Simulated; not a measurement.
# Relaxation around an N interstitial in Li₉S₃N

An N interstitial in Li₉S₃N, a crystal with space group Pm3̄m: charge state −3, in a supercell of 105 atoms whose total spin moment was set to 2 μB. The atoms were relaxed with PBEsol.

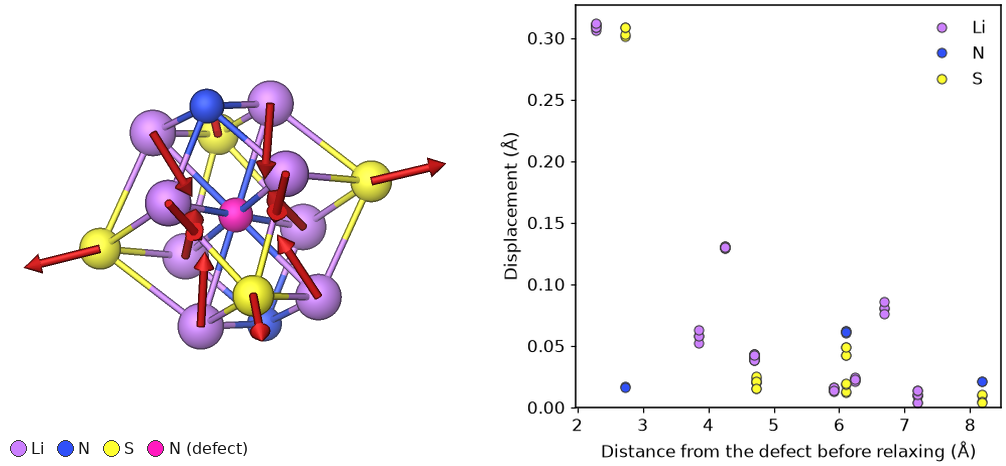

Left: the surroundings of the defect before relaxing, with arrows 5 times as long as the displacements. Right: how far each other atom moves.

The nearest neighbours of the N atom are eight Li. Their distance from it shrinks from 2.28 to 1.99 Å on average. The largest displacement of another atom is 0.31 Å; beyond 5.5 Å, half the shortest distance between a defect and its periodic image, no atom moves by more than 0.09 Å.

Run time: 3.4 min on 4 threads of Arm Neoverse V2, shared host (relaxation of atoms, PBEsol, spin-polarised, Li24S8N3, 105 atoms, charge -3, k-mesh 1×1×1, cutoff 420 eV).
